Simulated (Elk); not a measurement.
# Magnetic state of BaCo2As2 from several starts

Aim: find out whether BaCo2As2 carries moments, and which collinear order costs least.

Calculated with Elk 11.2.3 (patched build); PBE; all-electron APW+lo, Dirac cores, scalar-relativistic bands.

## (1) Set-up

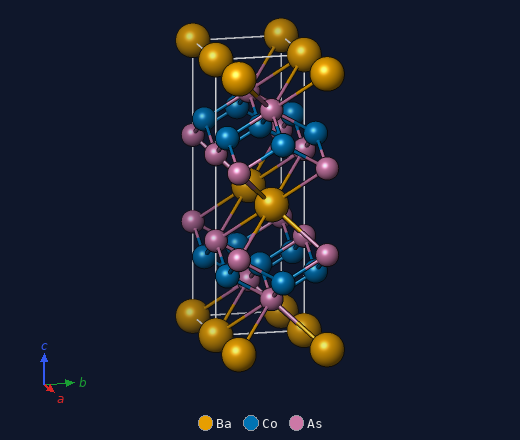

Start, viewed slightly off an axis; barium orange, cobalt blue, arsenic pink. 2×1×1 cells are drawn. This picture shows the conventional cell, with its axes. Some periodic images of atoms are drawn too.

The cell comes from a database of computed structures and need not be the stable phase.

## (2) Start 1: ferro ++

The parallel start comes first: it fits the smallest cell, keeps the most symmetry and shows whether parallel moments form.

Moments are seeded by fields in the spheres (the last three columns under atoms), set against the wanted direction and reduced each loop.

Input file elk.in:

```
tasks
  0

xctype
  20

rgkmax
  7.0

nempty
  8

swidth
  0.001837

reducebf
  0.5

epsengy
  1e-05

maxscl
  100

lmaxi
  3

spinpol
  .true.

sppath
  './'

avec
  -3.78128120764 3.78128120764 11.70799781160
  3.78128120764 -3.78128120764 11.70799781160
  3.78128120764 3.78128120764 -11.70799781160

atoms
  3
  'Ba.in'
  1
  0.0000000000 0.0000000000 0.0000000000   0.000000 0.000000 0.000000
  'Co.in'
  2
  0.7500000000 0.2500000000 0.5000000000   0.000000 0.000000 -0.100000
  0.2500000000 0.7500000000 0.5000000000   0.000000 0.000000 -0.100000
  'As.in'
  2
  0.6570818800 0.6570818800 0.0000000000   0.000000 0.000000 0.000000
  0.3429181200 0.3429181200 0.0000000000   0.000000 0.000000 0.000000

ngridk
  16 16 16
```

Launch:

```console
$ OMP_NUM_THREADS=8 elk
```

Numbers of over 12 decimals in the logs are rounded to 6 here.

The program printed:

```text
Warning(init1): few empty states an atom for a second variation :    8.000000000
 they are its basis, with spin, DFT+U, afieldc (12 by default), in Hartree-Fock and RDMFT; 30 and more for pressures
Warning(gndstate): core states of species 2 leak from the muffin-tin :   0.1673149350E-02
Warning(gndstate): core states of species 3 leak from the muffin-tin :   0.6330184764E-03

--- INFO.OUT ---
┌─────────────────────────┐
│ Elk code version 11.2.3 │
└─────────────────────────┘

All units are atomic (Hartree, Bohr, etc.)

┌─────────────────────────────────────────────────┐
│ Ground-state run starting from atomic densities │
└─────────────────────────────────────────────────┘

Lattice vectors :
  -3.781281208       3.781281208       11.70799781
   3.781281208      -3.781281208       11.70799781
   3.781281208       3.781281208      -11.70799781

Reciprocal lattice vectors :
 -0.3073163993E-17  0.8308275637      0.2683287701
  0.8308275637     -0.3073163993E-17  0.2683287701
  0.8308275637      0.8308275637     -0.9120268591E-18

Unit cell volume      :    669.6079120
Brillouin zone volume :   0.3704409835

Muffin-tin inner radius fraction :   0.1000000000E-01

Nuclei treated as point charges

Species : 1 (Ba)
 parameters loaded from : Ba.in
 name : barium
 nuclear charge    :   -56.00000000
 electronic charge :    56.00000000
 atomic mass :    250331.8071
 muffin-tin radius :    2.800000000
 number of radial points in muffin-tin :   1393
 inner part over the whole radius :   0.9950032293E-02
 number on inner part of muffin-tin    :    996
 approximate nuclear radius :   0.9171481901E-04
 number of mesh points to nuclear radius :    504
 atomic positions (lattice), magnetic fields (Cartesian) :
  1 :   0.00000000  0.00000000  0.00000000    0.00000000  0.00000000  0.00000000

Species : 2 (Co)
 parameters loaded from : Co.in
 name : cobalt
 nuclear charge    :   -27.00000000
 electronic charge :    27.00000000
 atomic mass :    107428.6517
 muffin-tin radius :    2.156287689
 number of radial points in muffin-tin :    993
 inner part over the whole radius :   0.9999594156E-02
 number on inner part of muffin-tin    :    699
 approximate nuclear radius :   0.7243775530E-04
 number of mesh points to nuclear radius :    335
 atomic positions (lattice), magnetic fields (Cartesian) :
  1 :  -0.25000000  0.25000000  0.50000000    0.00000000  0.00000000 -0.10000000
  2 :   0.25000000 -0.25000000  0.50000000    0.00000000  0.00000000 -0.10000000

Species : 3 (As)
 parameters loaded from : As.in
 name : arsenic
 nuclear charge    :   -33.00000000
 electronic charge :    33.00000000
 atomic mass :    136573.7220
 muffin-tin radius :    2.156287689
 number of radial points in muffin-tin :    993
 inner part over the whole radius :   0.9860856426E-02
 number on inner part of muffin-tin    :    700
 approximate nuclear radius :   0.7712558785E-04
 number of mesh points to nuclear radius :    344
 atomic positions (lattice), magnetic fields (Cartesian) :
  1 :  -0.34291812 -0.34291812  0.00000000    0.00000000  0.00000000  0.00000000
  2 :   0.34291812  0.34291812  0.00000000    0.00000000  0.00000000  0.00000000

Total number of atoms per unit cell :    5
Total muffin-tin volume :    259.9366291
 ratio of muffin-tin to unit cell volume :   0.3881922905

Spin treatment :
 spin-polarised
 global magnetic field (Cartesian) :    0.000000000       0.000000000       0.000000000
 collinear magnetisation in z-direction

Number of Bravais lattice symmetries :   16
Number of crystal symmetries         :   16
Crystal has inversion symmetry
Real symmetric eigensolver will be used

k-point grid :     16    16    16
k-point offset :    0.000000000       0.000000000       0.000000000
k-point set is reduced with full crystal symmetry group
Total number of k-points :      349

Muffin-tin radius times maximum |G+k| :    7.000000000
 using average radius
Maximum |G+k| for APW functions       :    3.063416908
Maximum (1/2)|G+k|²                   :    4.692261575
Maximum |G| for potential and density :    12.00000000
Constant for pseudocharge density :    8
 order of it for each species :   15  15  15
 order of it for pair densities of each species (exact exchange by exxq0 0: 15) :   15   8   8
Radial integration step length :    1

G-vector grid sizes :     50    50    50
Number of G-vectors :    19545

Maximum angular momentum used for
 APW functions            :    8
 outer part of muffin-tin :    6
 inner part of muffin-tin :    3

Total nuclear charge    :   -176.0000000
Total core charge       :    96.00000000
Total valence charge    :    80.00000000
Total excess charge     :    0.000000000
Total electronic charge :    176.0000000

Effective Wigner radius, rₛ :   0.9684408491

Number of empty states         :     40
Total number of valence states :    162
Total number of core states    :     96

Third-order local-orbitals added for an l without core states : T
Total number of local-orbitals :    102

Exchange-correlation functional :     20     0     0
 Perdew-Burke-Ernzerhof, Phys. Rev. Lett. 77, 3865 (1996)
 gradient requirement :    1
 generalised gradient approximation (GGA)

Smearing type :    3
 Fermi-Dirac
Smearing width :   0.1837000000E-02
Effective electronic temperature (K) :    580.0787206

Mixing type :    3
 Broyden mixing, J. Phys. A: Math. Gen. 17, L317 (1984)

Kohn-Sham potential initialised from atomic data

┌──────────────────────────────┐
│ Self-consistent loop started │
└──────────────────────────────┘

┌─────────────────┐
│ Loop number : 1 │
└─────────────────┘

Energies :
 Fermi                       :     0.153601
 sum of occupied eigenvalues :     -9238.8825764941
 electron kinetic            :      16146.351348586
 core electron kinetic       :      15242.364149469
 Coulomb                     :     -31109.725179745
 Coulomb potential           :     -24715.940920091
 nuclear-nuclear             :     -1761.5701208580
 electron-nuclear            :     -34019.864528476
 Hartree                     :      4671.7094695883
 Madelung                    :     -18751.754719700
 xc potential                :     -669.16066271240
 xc effective B-field        :    -0.59100442742299E-01
 external B-field            :      0.000000
 exchange                    :     -477.70248727644
 correlation                 :     -8.878030
 electron entropic           :    -0.71031223323978E-03
 total energy                :     -15449.955059227
 (external B-field energy excluded from total)

Density of states at Fermi energy :    63.79346623
 (states/Hartree/unit cell)

Estimated indirect band gap :   0.1399030206E-03
 from k-point 5 to k-point 316
Estimated direct band gap   :   0.8275593734E-03
 at k-point 181

[...]
total in muffin-tins        :    2.235832546
 total moment                :    2.138475469

┌─────────────────┐
│ Loop number : 2 │
└─────────────────┘

Energies :
 Fermi                       :     0.156431
 sum of occupied eigenvalues :     -9238.5549588171
 electron kinetic            :      16148.691167652
 core electron kinetic       :      15243.930952983
 Coulomb                     :     -31109.081055133
 Coulomb potential           :     -24716.859295903
 nuclear-nuclear             :     -1761.5701208580
 electron-nuclear            :     -34017.641561954
 Hartree                     :      4670.1306276792
 Madelung                    :     -18750.651407182
 xc potential                :     -670.25672387283
 xc effective B-field        :    -0.60897570921126E-01
 external B-field            :      0.000000
 exchange                    :     -477.61812152110
 correlation                 :     -8.877337
 electron entropic           :    -0.74416225457486E-03
 total energy                :     -15446.886090593
 (external B-field energy excluded from total)

Density of states at Fermi energy :    67.10511850
 (states/Hartree/unit cell)

Estimated indirect band gap :   0.1188624146E-03
 from k-point 35 to k-point 237
Estimated direct band gap   :   0.1096109591E-02
 at k-point 103

Charges :
 core                        :    96.00000000
 valence                     :    80.00000000
 interstitial                :    8.494837550
 muffin-tins (core leakage)
  species : 1 (Ba)
   atom 1                    :    53.50910830     (  0.5133317295E-05)
  species : 2 (Co)
   atom 1                    :    26.21685007     (  0.1667716647E-02)
   atom 2                    :    26.21685007     (  0.1667716647E-02)
  species : 3 (As)
   atom 1                    :    30.78117700     (  0.6516084405E-03)
   atom 2                    :    30.78117700     (  0.6516084405E-03)
 total in muffin-tins        :    167.5051624
 total calculated charge     :    175.9949300
 total charge                :    176.0000000
 error                       :   0.5069964833E-02

Moments :
 interstitial                :  -0.9765357037E-01
 muffin-tins
  species : 1 (Ba)
   atom 1                    :  -0.1935913308E-02
  species : 2 (Co)
   atom 1                    :    1.178400284
   atom 2                    :    1.178400284
  species : 3 (As)
   atom 1                    :  -0.4118415864E-01
   atom 2                    :  -0.4118415864E-01
 total in muffin-tins        :    2.272496338
 total moment                :    2.174842767

RMS change in Kohn-Sham potential (target) :    3.436070363     (  0.1000000000E-05)
Absolute change in total energy (target)   :    3.068968634     (  0.1000000000E-04)

[... loops 3 to 20 left out ...]

┌──────────────────┐
│ Loop number : 21 │
└──────────────────┘

Energies :
 Fermi                       :     0.304006
 sum of occupied eigenvalues :     -9217.8206876140
 electron kinetic            :      16140.504623969
 core electron kinetic       :      15241.833267910
 Coulomb                     :     -31103.399385544
 Coulomb potential           :     -24725.731385773
 nuclear-nuclear             :     -1761.5701208580
 electron-nuclear            :     -33997.005217872
 Hartree                     :      4655.1759531855
 Madelung                    :     -18740.533692658
 xc potential                :     -632.57753533760
 xc effective B-field        :    -0.16390418668280E-01
 external B-field            :      0.000000
 exchange                    :     -476.81291552311
 correlation                 :     -8.874008
 electron entropic           :    -0.98734139474325E-03
 total energy                :     -15448.582672298
 (external B-field energy excluded from total)

Density of states at Fermi energy :    88.23528649
 (states/Hartree/unit cell)

Estimated indirect band gap :   0.6203825532E-04
 from k-point 150 to k-point 231
Estimated direct band gap   :   0.8645574595E-03
 at k-point 279

Charges :
 core                        :    96.00000000
 valence                     :    80.00000000
 interstitial                :    8.999224280
 muffin-tins (core leakage)
  species : 1 (Ba)
   atom 1                    :    53.71765212     (  0.5052751099E-05)
  species : 2 (Co)
   atom 1                    :    25.72936561     (  0.1673149349E-02)
   atom 2                    :    25.72936561     (  0.1673149349E-02)
  species : 3 (As)
   atom 1                    :    30.91219619     (  0.6330184740E-03)
   atom 2                    :    30.91219619     (  0.6330184740E-03)
 total in muffin-tins        :    167.0007757
 total calculated charge     :    175.9949990
 total charge                :    176.0000000
 error                       :   0.5001010058E-02

Moments :
 interstitial                :   0.1925896092E-01
 muffin-tins
  species : 1 (Ba)
   atom 1                    :   0.1063709878E-01
  species : 2 (Co)
   atom 1                    :   0.5284778379
   atom 2                    :   0.5284778379
  species : 3 (As)
   atom 1                    :  -0.9503837732E-03
   atom 2                    :  -0.9503837732E-03
 total in muffin-tins        :    1.065692007
 total moment                :    1.084950968

RMS change in Kohn-Sham potential (target) :   0.5209253112E-07 (  0.1000000000E-05)
Absolute change in total energy (target)   :   0.3033055691E-06 (  0.1000000000E-04)

Convergence targets achieved

┌──────────────────┐
│ Loop number : 22 │
└──────────────────┘

Energies :
 Fermi                       :     0.304006
 sum of occupied eigenvalues :     -9217.8206848415
 electron kinetic            :      16140.504625574
 core electron kinetic       :      15241.833269679
 Coulomb                     :     -31103.399385054
 Coulomb potential           :     -24725.731387137
 nuclear-nuclear             :     -1761.5701208580
 electron-nuclear            :     -33997.005215327
 Hartree                     :      4655.1759511313
 Madelung                    :     -18740.533691486
 xc potential                :     -632.57753288852
 xc effective B-field        :    -0.16390414626918E-01
 external B-field            :      0.000000
 exchange                    :     -476.81291541457
 correlation                 :     -8.874008
 electron entropic           :    -0.98734009966303E-03
 total energy                :     -15448.582670091
 (external B-field energy excluded from total)

Density of states at Fermi energy :    88.23514023
 (states/Hartree/unit cell)

Estimated indirect band gap :   0.6215604082E-04
 from k-point 150 to k-point 231
Estimated direct band gap   :   0.8645686731E-03
 at k-point 279

Charges :
 core                        :    96.00000000
 valence                     :    80.00000000
 interstitial                :    8.999224353
 muffin-tins (core leakage)
  species : 1 (Ba)
   atom 1                    :    53.71765213     (  0.5052750979E-05)
  species : 2 (Co)
   atom 1                    :    25.72936555     (  0.1673149350E-02)
   atom 2                    :    25.72936555     (  0.1673149350E-02)
  species : 3 (As)
   atom 1                    :    30.91219621     (  0.6330184764E-03)
   atom 2                    :    30.91219621     (  0.6330184764E-03)
 total in muffin-tins        :    167.0007756
 total calculated charge     :    175.9949990
 total charge                :    176.0000000
 error                       :   0.5001010148E-02

Moments :
 interstitial                :   0.1926154501E-01
 muffin-tins
  species : 1 (Ba)
   atom 1                    :   0.1063755959E-01
  species : 2 (Co)
   atom 1                    :   0.5284786940
   atom 2                    :   0.5284786940
  species : 3 (As)
   atom 1                    :  -0.9506734647E-03
   atom 2                    :  -0.9506734647E-03
 total in muffin-tins        :    1.065693601
 total moment                :    1.084955146

┌──────────────────────────────┐
│ Self-consistent loop stopped │
└──────────────────────────────┘

Warning : core states of species 2 leak from the muffin-tin :   0.1673149350E-02

Warning : core states of species 3 leak from the muffin-tin :   0.6330184764E-03

Wrote STATE.OUT
```

The job ended after 28 min (8 threads of Arm Neoverse V1, shared host; peak memory 1.4 GiB).

Spin moment in the muffin-tin sphere by atom:

| atom | spin moment in the muffin-tin sphere (μB) |
| --- | --- |
| Ba1 | 0.011 |
| Co2 | 0.528 |
| Co3 | 0.528 |
| As4 | -0.001 |
| As5 | -0.001 |

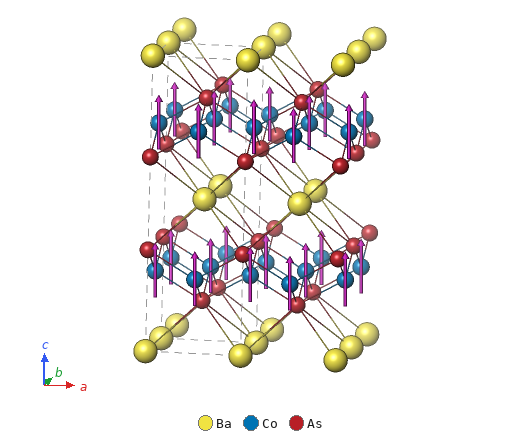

Spin moment in the muffin-tin sphere as arrows, the longest 0.528 μB. Up and down stand for the sign. Arrows give size and sign along the axis of quantisation, drawn up and down the page. 2×2×1 conventional cells are drawn. Some periodic images of atoms are drawn too.

This step gave:

- density of states at the Fermi level: 3.243 states/eV/cell
- moment between the spheres: 0.01926 μB
- magnetization: 1.085 μB
- final state: ferromagnetic

After 22 cycles the largest moment stands at 0.528 μB.

(Continued in part 2 of 2.)

[Logs and program files are shortened in this print: banners, set-up blocks, solver, clock and traceback lines can be left out without a mark of their own.]

[Logs are printed without paths, hosts, clocks, repeated set-up lines and the standing remarks that a program may print on its own settings, such as how far it seeks lower states.]

[Hosts, paths, dates, database ids (printed as entryN), source tags and the programs' standing remarks are cut or masked in the printed files.]

[Where a cell is said to come from a database of computed structures, the database is the Materials Project.]
